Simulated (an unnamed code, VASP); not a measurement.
# Te2Mo in two plane-wave programs

Aim: how closely do two programs agree when they are given the same cell, functional and k mesh? The cell is taken from a series of runs on this material, whose earlier steps may have relaxed or scaled it; both programs get it as it stands.

Program: the unnamed code. Level of theory: plane waves, with VASP 6.6.1 beside it; dielectric response at PBEsol and dielectric response at PBE. Results are calculated unless marked as measured.

**1. Set-up**

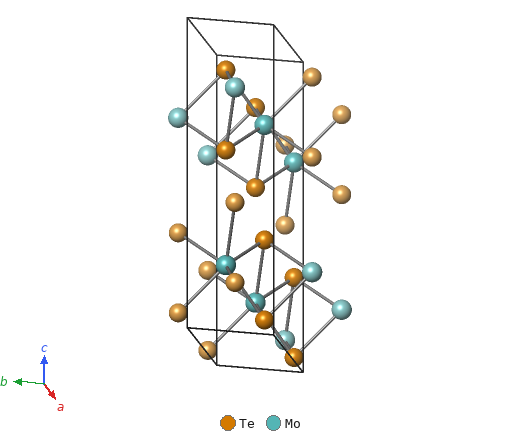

The cell as given, from a free direction (tellurium orange, molybdenum teal). 2×1×1 cells are drawn. Some periodic images of atoms are drawn too.

**2. VASP: dielectric response, PBEsol**

The response to a field tests empty states and converges slowly with the mesh.

Lines of VASP's logs that name or quote its potential files are left out.

Input file INCAR:

```
SYSTEM = Te2Mo
PREC = Accurate
ENCUT = 400
EDIFF = 1E-08
NELM = 100
ISMEAR = 0
SIGMA = 0.01
LREAL = .FALSE.
ALGO = Normal
GGA = PS
NBANDS = 32
LASPH = .TRUE.
LORBIT = 11
LWAVE = .FALSE.
LCHARG = .FALSE.
KPAR = 2
ISIF = 2
LEPSILON = .TRUE.
```

Input file POSCAR:

```
Te2Mo
1.0
    3.5182000000      0.0000000000      0.0000000000
   -1.7591000000      3.0468505756      0.0000000000
    0.0000000000      0.0000000000     13.9736000000
Te Mo
4 2
Direct
    0.6666666667      0.3333333333      0.3790000000
    0.3333333333      0.6666666667      0.8790000000
    0.6666666667      0.3333333333      0.1210000000
    0.3333333333      0.6666666667      0.6210000000
    0.6666666667      0.3333333333      0.7500000000
    0.3333333333      0.6666666667      0.2500000000
```

Input file KPOINTS:

```
Automatic mesh
0
Gamma
7 7 2
0 0 0
```

The projector-augmented-wave data sets are Te and Mo_sv (PBE family, release 64).

On the command line:

```
mpirun -np 2 vasp_std
```

Numbers of over 12 decimals in the logs are rounded to 6 here.

Output:

```text
[banner, memory and clock lines left out]
running    2 mpi-ranks, on    1 nodes
 distrk:  each k-point on    1 cores,    2 groups
 distr:  one band on    1 cores,    1 groups

 POSCAR found type information on POSCAR TeMo
 POSCAR found :  2 types and       6 ions
|                                                                             |
|               ----> ADVICE to this user running VASP <----                  |
|                                                                             |
|     You enforced a specific xc type in the INCAR file but a different       |
|     [... a line on the potential file left out ...]
|     I HOPE YOU KNOW WHAT YOU ARE DOING!                                     |
|                                                                             |

 LDA part: xc-table for (Slater+PW92), standard interpolation
 POSCAR, INCAR and KPOINTS ok, starting setup
 FFT: planning ... GRIDC
 FFT: planning ... GRID_SOFT
 FFT: planning ... GRID
 WAVECAR not read
 entering main loop
       N       E                     dE             d eps       ncg     rms          rms(c)
DAV:   1     0.334695666493E+03    0.33470E+03   -0.24306E+04  1248   0.119E+03
DAV:   2    -0.210310928659E+02   -0.35573E+03   -0.34727E+03  1296   0.307E+02
DAV:   3    -0.404019156004E+02   -0.19371E+02   -0.19150E+02  1280   0.604E+01
DAV:   4    -0.408597631836E+02   -0.45785E+00   -0.45686E+00  1264   0.944E+00
DAV:   5    -0.408725573000E+02   -0.12794E-01   -0.12791E-01  1384   0.156E+00    0.228E+01
DAV:   6    -0.399542751862E+02    0.91828E+00   -0.91688E+00  1136   0.152E+01    0.914E+00
DAV:   7    -0.398380686455E+02    0.11621E+00   -0.80951E+00  1088   0.120E+01    0.648E+00
DAV:   8    -0.393948762563E+02    0.44319E+00   -0.16185E+00  1208   0.598E+00    0.322E+00
DAV:   9    -0.393936501212E+02    0.12261E-02   -0.25182E-01  1328   0.225E+00    0.130E+00
DAV:  10    -0.393861591147E+02    0.74910E-02   -0.49861E-02  1232   0.116E+00    0.336E-01
DAV:  11    -0.393863301415E+02   -0.17103E-03   -0.26940E-03  1264   0.254E-01    0.274E-01
DAV:  12    -0.393862558398E+02    0.74302E-04   -0.27485E-04  1248   0.832E-02    0.179E-01
DAV:  13    -0.393862120295E+02    0.43810E-04   -0.12145E-04  1328   0.576E-02    0.871E-02
DAV:  14    -0.393862096799E+02    0.23496E-05   -0.95440E-06  1320   0.130E-02    0.582E-02
DAV:  15    -0.393862078307E+02    0.18492E-05   -0.25208E-06  1240   0.830E-03    0.285E-02
DAV:  16    -0.393862067072E+02    0.11235E-05   -0.22929E-06  1272   0.680E-03    0.154E-02
DAV:  17    -0.393862064815E+02    0.22575E-06   -0.54859E-07  1240   0.330E-03    0.214E-03
DAV:  18    -0.393862064606E+02    0.20920E-07   -0.71046E-08  1216   0.113E-03    0.872E-04
DAV:  19    -0.393862064722E+02   -0.11595E-07   -0.17484E-08   744   0.676E-04    0.868E-04
DAV:  20    -0.393862064769E+02   -0.47066E-08   -0.33224E-09   664   0.266E-04
   1 F= -.39386206E+02 E0= -.39386206E+02  d E =0.000000E+00
 Linear response reoptimize wavefunctions to high precision
DAV:   1    -0.393862064817E+02   -0.48785E-08   -0.60958E-10   680   0.102E-04
DAV:   2    -0.393862064817E+02    0.66393E-10   -0.17837E-10   648   0.495E-05
 Linear response G [H, r] |phi>, progress :
  Direction:   1
       N       E                     dE             d eps       ncg     rms
RMM:   1    -0.281682083523E+03   -0.28168E+03    0.60131E+02  1754   0.217E+02
RMM:   2    -0.259066509558E+03    0.22616E+02   -0.14755E+02  1652   0.493E+01
RMM:   3    -0.261201100647E+03   -0.21346E+01   -0.14751E+01  1942   0.131E+01
RMM:   4    -0.261353556927E+03   -0.15246E+00   -0.13947E+00  2012   0.325E+00
RMM:   5    -0.261394358108E+03   -0.40801E-01   -0.13747E-01  2081   0.100E+00
RMM:   6    -0.261397364161E+03   -0.30061E-02   -0.16287E-02  2128   0.340E-01
RMM:   7    -0.261397003738E+03    0.36042E-03   -0.35144E-03  2177   0.815E-02
RMM:   8    -0.261397833492E+03   -0.82975E-03   -0.14408E-02  2245   0.294E-02
RMM:   9    -0.261397708401E+03    0.12509E-03    0.45726E-03  2287   0.130E-02
RMM:  10    -0.261397797677E+03   -0.89276E-04   -0.38126E-03  2218   0.622E-03
RMM:  11    -0.261397758185E+03    0.39492E-04    0.63302E-04  2159   0.363E-03
RMM:  12    -0.261397743997E+03    0.14188E-04   -0.14178E-03  2138   0.263E-03
RMM:  13    -0.261397745518E+03   -0.15211E-05   -0.71696E-05  2012   0.214E-03
RMM:  14    -0.261397759154E+03   -0.13636E-04   -0.11106E-03  1956   0.192E-03
RMM:  15    -0.261397750586E+03    0.85676E-05   -0.33748E-04  1862   0.183E-03
RMM:  16    -0.261397755154E+03   -0.45675E-05   -0.74404E-04  1818   0.177E-03
RMM:  17    -0.261397754480E+03    0.67412E-06   -0.47023E-04  1789   0.176E-03
 Linear response G [H, r] |phi>, progress :
  Direction:   2
       N       E                     dE             d eps       ncg     rms
RMM:   1    -0.281330140111E+03   -0.28133E+03    0.48736E+02  1756   0.217E+02
[...]
RMM:  14    -0.270122127127E+03    0.29027E-04   -0.30638E-03  1704   0.240E-03
RMM:  15    -0.270122154992E+03   -0.27865E-04   -0.41165E-03  1647   0.237E-03
 Linear response to external field (no local field effect), progress :
  Direction:   1
       N       E                     dE             d eps       ncg     rms          rms(c)
RMM:   1    -0.706261466517E+01   -0.70626E+01   -0.45481E+01  2361   0.878E+00
[...]
RMM:   3    -0.563561082931E+01   -0.64187E-02   -0.33376E-02  1719   0.342E-01
RMM:   4    -0.563604999930E+01   -0.43917E-03   -0.30792E-03  1784   0.861E-02
RMM:   5    -0.563607717919E+01   -0.27180E-04   -0.18811E-04  1818   0.216E-02
RMM:   6    -0.563608041119E+01   -0.32320E-05   -0.20020E-05  1787   0.619E-03
RMM:   7    -0.563608057438E+01   -0.16319E-06   -0.69562E-06  1638   0.167E-03
RMM:   8    -0.563608057459E+01   -0.20979E-09    0.72204E-06  1394   0.567E-04
RMM:   9    -0.563608056770E+01    0.68902E-08    0.62038E-07  1110   0.279E-04
RMM:  10    -0.563608056953E+01   -0.18291E-08    0.96552E-07  1007   0.197E-04
RMM:  11    -0.563608055650E+01    0.13031E-07    0.38838E-07   872   0.177E-04
RMM:  12    -0.563608055643E+01    0.73070E-10    0.12207E-06   811   0.173E-04
RMM:  13    -0.563608055682E+01   -0.39083E-09    0.76911E-07   790   0.172E-04
RMM:  14    -0.563608055661E+01    0.20559E-09    0.44404E-07   785   0.172E-04
 change of polarisation eV/A/(eV/A) component  3 :     0.000     0.000    11.272
 dielectric tensor                  component  3 :     0.000     0.000    14.617
 Linear response to external field, progress :
  Direction:   1
       N       E                     dE             d eps       ncg     rms          rms(c)
RMM:   1    -0.729422429567E+01   -0.72942E+01   -0.46647E+01  4602   0.884E+00
RMM:   2    -0.825034180250E+01   -0.95612E+00   -0.57432E-01  3468   0.167E+00    0.540E+00
RMM:   3    -0.804114406039E+01    0.20920E+00   -0.26523E-01  3392   0.256E+00    0.291E+00
RMM:   4    -0.823815034705E+01   -0.19701E+00   -0.21301E-01  3375   0.252E+00    0.494E-01
RMM:   5    -0.828869073079E+01   -0.50540E-01    0.52057E-03  3426   0.666E-01    0.110E-01
RMM:   6    -0.829517813551E+01   -0.64874E-02   -0.15118E-02  3490   0.186E-01    0.576E-02
RMM:   7    -0.829473109676E+01    0.44704E-03    0.18022E-04  3426   0.752E-02    0.190E-02
RMM:   8    -0.829614352644E+01   -0.14124E-02    0.87860E-05  3603   0.321E-02    0.571E-03
RMM:   9    -0.829646582835E+01   -0.32230E-03   -0.27713E-04  3803   0.936E-03    0.259E-03
RMM:  10    -0.829641514101E+01    0.50687E-04    0.77828E-05  3735   0.289E-03    0.882E-04
RMM:  11    -0.829640986335E+01    0.52777E-05   -0.12999E-05  3768   0.106E-03    0.240E-04
RMM:  12    -0.829641212319E+01   -0.22598E-05    0.57101E-06  3776   0.405E-04    0.565E-05
RMM:  13    -0.829641088697E+01    0.12362E-05    0.76643E-06  3349   0.204E-04    0.232E-05
RMM:  14    -0.829640931681E+01    0.15702E-05    0.96979E-06  2001   0.136E-04    0.606E-06
 change of polarisation eV/A/(eV/A) component  1 :    15.722    -0.330     0.000
 dielectric tensor                  component  1 :    19.993    -0.398     0.000
 Linear response to external field, progress :
  Direction:   2
       N       E                     dE             d eps       ncg     rms          rms(c)
RMM:   1    -0.732027441656E+01   -0.73203E+01   -0.46908E+01  4669   0.885E+00
RMM:   2    -0.825299059094E+01   -0.93272E+00   -0.57794E-01  3465   0.167E+00    0.540E+00
RMM:   3    -0.803923545416E+01    0.21376E+00   -0.23118E-01  3344   0.255E+00    0.291E+00
RMM:   4    -0.823739869941E+01   -0.19816E+00   -0.20787E-01  3341   0.253E+00    0.499E-01
RMM:   5    -0.827924738295E+01   -0.41849E-01    0.42925E-02  3422   0.678E-01    0.203E-01
RMM:   6    -0.829694733437E+01   -0.17700E-01   -0.39320E-02  3435   0.243E-01    0.593E-02
RMM:   7    -0.829530348080E+01    0.16439E-02   -0.57601E-03  3726   0.827E-02    0.250E-02
RMM:   8    -0.829540573270E+01   -0.10225E-03    0.39336E-03  3476   0.313E-02    0.120E-02
RMM:   9    -0.829624252564E+01   -0.83679E-03   -0.78231E-04  3512   0.133E-02    0.569E-03
RMM:  10    -0.829647951291E+01   -0.23699E-03   -0.73155E-04  3593   0.618E-03    0.228E-03
RMM:  11    -0.829639456889E+01    0.84944E-04    0.85232E-05  3681   0.238E-03    0.591E-04
RMM:  12    -0.829639510131E+01   -0.53242E-06    0.57252E-05  3775   0.849E-04    0.181E-04
RMM:  13    -0.829640653314E+01   -0.11432E-04    0.17236E-05  3762   0.318E-04    0.834E-05
RMM:  14    -0.829640930407E+01   -0.27709E-05    0.17885E-06  3074   0.186E-04    0.360E-05
RMM:  15    -0.829640621287E+01    0.30912E-05    0.79228E-06  2004   0.132E-04    0.867E-06
 change of polarisation eV/A/(eV/A) component  2 :    -0.330    15.722    -0.000
 dielectric tensor                  component  2 :    -0.399    19.993    -0.000
 Linear response to external field, progress :
  Direction:   3
       N       E                     dE             d eps       ncg     rms          rms(c)
RMM:   1    -0.506792821902E+01   -0.50679E+01   -0.27153E+01  2203   0.820E+00
RMM:   2    -0.562918533792E+01   -0.56126E+00   -0.30422E-01  1668   0.153E+00    0.863E+00
RMM:   3    -0.431975644906E+01    0.13094E+01   -0.38224E+00  1669   0.487E+00    0.537E+00
RMM:   4    -0.438864390911E+01   -0.68887E-01   -0.91014E-01  1824   0.197E+00    0.269E+00
RMM:   5    -0.444686582437E+01   -0.58222E-01   -0.14865E-01  1553   0.124E+00    0.403E-01
RMM:   6    -0.444143936898E+01    0.54265E-02   -0.25986E-02  1629   0.487E-01    0.202E-01
RMM:   7    -0.445092218662E+01   -0.94828E-02   -0.23923E-03  1729   0.146E-01    0.460E-02
RMM:   8    -0.445000152950E+01    0.92066E-03   -0.31988E-04  1692   0.467E-02    0.189E-02
RMM:   9    -0.445109671412E+01   -0.10952E-02   -0.15696E-04  1701   0.284E-02    0.132E-02
RMM:  10    -0.445101861418E+01    0.78100E-04   -0.81383E-06  1731   0.142E-02    0.373E-03
RMM:  11    -0.445105684580E+01   -0.38232E-04    0.76593E-05  1822   0.395E-03    0.159E-03
RMM:  12    -0.445107393430E+01   -0.17088E-04    0.44731E-05  1824   0.149E-03    0.850E-04
RMM:  13    -0.445106650162E+01    0.74327E-05   -0.40543E-05  1929   0.689E-04    0.693E-04
RMM:  14    -0.445106444382E+01    0.20578E-05    0.60200E-06  1813   0.311E-04    0.217E-04
RMM:  15    -0.445106314503E+01    0.12988E-05   -0.73778E-07  1485   0.190E-04    0.144E-04
RMM:  16    -0.445106366882E+01   -0.52379E-06   -0.17383E-05   928   0.149E-04    0.611E-05
RMM:  17    -0.445106187973E+01    0.17891E-05   -0.83588E-06   872   0.148E-04    0.125E-05
RMM:  18    -0.445106222699E+01   -0.34727E-06   -0.16016E-05   703   0.144E-04    0.107E-05
RMM:  19    -0.445106206549E+01    0.16151E-06   -0.13595E-05   666   0.144E-04    0.610E-06
 change of polarisation eV/A/(eV/A) component  3 :     0.000     0.000     8.507
 dielectric tensor                  component  3 :     0.000     0.000    11.277
 Born effective charges drift removed
```

Parts of OUTCAR (step 2):

```text
ion  position               nearest neighbor table
   1  0.667  0.333  0.379-   6 2.72   6 2.72   6 2.72   3 3.61
   2  0.333  0.667  0.879-   5 2.72   5 2.72   5 2.72   4 3.61
   3  0.667  0.333  0.121-   6 2.72   6 2.72   6 2.72   1 3.61
   4  0.333  0.667  0.621-   5 2.72   5 2.72   5 2.72   2 3.61
   5  0.667  0.333  0.750-   2 2.72   4 2.72   2 2.72   4 2.72   2 2.72   4 2.72
   6  0.333  0.667  0.250-   1 2.72   3 2.72   1 2.72   3 2.72   1 2.72   3 2.72

  LATTYP: Found a hexagonal cell.
 ALAT       =     3.5182000000
 C/A-ratio  =     3.9718037633

 Subroutine GETGRP returns: Found 24 space group operations
 (whereof 12 operations were pure point group operations)

The static configuration has the point symmetry D_3d.
 The point group associated with its full space group is D_6h.

 Found     16 irreducible k-points:

   k-points           NKPTS =     16   k-points in BZ     NKDIM =     16   number of bands    NBANDS=     32

   dimension x,y,z NGX =    24 NGY =   24 NGZ =   96
   dimension x,y,z NGXF=    48 NGYF=   48 NGZF=  192

   ENCUT  =  400.0 eV  29.40 Ry    5.42 a.u.   5.74  5.74 22.79*2*pi/ulx,y,z

   NELECT =      52.0000    total number of electrons

 k-points in reciprocal lattice and weights: Automatic mesh
   0.00000000  0.00000000  0.00000000       0.010
   0.14285714 -0.00000000  0.00000000       0.061
   0.28571429  0.00000000  0.00000000       0.061
   0.42857143  0.00000000  0.00000000       0.061
   0.14285714  0.14285714  0.00000000       0.061
   0.28571429  0.14285714  0.00000000       0.122
   0.42857143  0.14285714  0.00000000       0.061
   0.28571429  0.28571429  0.00000000       0.061
   0.00000000  0.00000000  0.50000000       0.010
[...]
0.42857143  0.14285714  0.50000000       0.061
   0.28571429  0.28571429  0.50000000       0.061

 average (electrostatic) potential at core
       1 -86.0291       2 -86.0291       3 -86.0291       4 -86.0291       5 -73.2983
       6 -73.2983

  Total       -1.2982908     -1.2982908     -0.6349892      0.0000000     -0.0000000      0.0000000
  in kB      -13.8868129    -13.8868129     -6.7919882      0.0000000     -0.0000000      0.0000000
  external PRESSURE =     -11.5218714 kB  Pullay stress =       0.0000000 kB

  energy-cutoff  :      400.00
  volume of cell :      149.79
      direct lattice vectors                 reciprocal lattice vectors
     3.518200000  0.000000000  0.000000000     0.284236257  0.164103880  0.000000000
    -1.759100000  3.046850576  0.000000000     0.000000000  0.328207759  0.000000000
     0.000000000  0.000000000 13.973600000     0.000000000  0.000000000  0.071563520

 POSITION                                       TOTAL-FORCE (eV/Angst)
 -----------------------------------------------------------------------------------
      1.75910      1.01562      5.29599        -0.000000     -0.000000     -0.059518
     -0.00000      2.03123     12.28279         0.000000     -0.000000     -0.059518
      1.75910      1.01562      1.69081        -0.000000     -0.000000      0.059518
     -0.00000      2.03123      8.67761         0.000000     -0.000000      0.059518
      1.75910      1.01562     10.48020         0.000000     -0.000000     -0.000000
     -0.00000      2.03123      3.49340        -0.000000      0.000000     -0.000000
 -----------------------------------------------------------------------------------
    total drift:                               -0.000000      0.000000     -0.000000

 MACROSCOPIC STATIC DIELECTRIC TENSOR (including local field effects in DFT)
 ------------------------------------------------------
          19.992804     0.000000     0.000000
           0.000000    19.992804    -0.000000
           0.000000     0.000000    11.277167
 ------------------------------------------------------

 PIEZOELECTRIC TENSOR (including local field effects)  for field in x, y, z        (C/m^2)
          XX          YY          ZZ          XY          YZ          ZX
  --------------------------------------------------------------------------------
  x     0.00000     0.00000     0.00000     0.00000     0.00000     0.00000
  y     0.00000     0.00000     0.00000     0.00000     0.00000     0.00000
  z     0.00000     0.00000     0.00000     0.00000     0.00000     0.00000

 BORN EFFECTIVE CHARGES (including local field effects) (in |e|, cummulative output)
 ---------------------------------------------------------------------------------
 ion    1
    1     1.60673     0.00000     0.00000
    2     0.00000     1.60673     0.00000
    3    -0.00000     0.00000     0.88409
 ion    2
    1     1.60673     0.00000     0.00000
    2     0.00000     1.60673     0.00000
    3    -0.00000    -0.00000     0.88409
 ion    3
    1     1.60673     0.00000     0.00000
    2     0.00000     1.60673     0.00000
    3    -0.00000    -0.00000     0.88409
 ion    4
    1     1.60673     0.00000     0.00000
    2     0.00000     1.60673     0.00000
    3    -0.00000    -0.00000     0.88409
 ion    5
    1    -3.21346     0.00000     0.00000
    2     0.00000    -3.21346    -0.00000
    3    -0.00000     0.00000    -1.76819
 ion    6
    1    -3.21346     0.00000     0.00000
    2     0.00000    -3.21346    -0.00000
    3     0.00000     0.00000    -1.76819
```

(Part 1 of 2 ends here.)

[Lines on the potential files, build, host, timing and source positions are cut from VASP's logs without a mark.]

[Logs are printed without paths, hosts, clocks, repeated set-up lines and the standing remarks that a program may print on its own settings, such as how far it seeks lower states.]

[Hosts, paths, dates, database ids (printed as entryN), source tags and the programs' standing remarks are cut or masked in the printed files.]
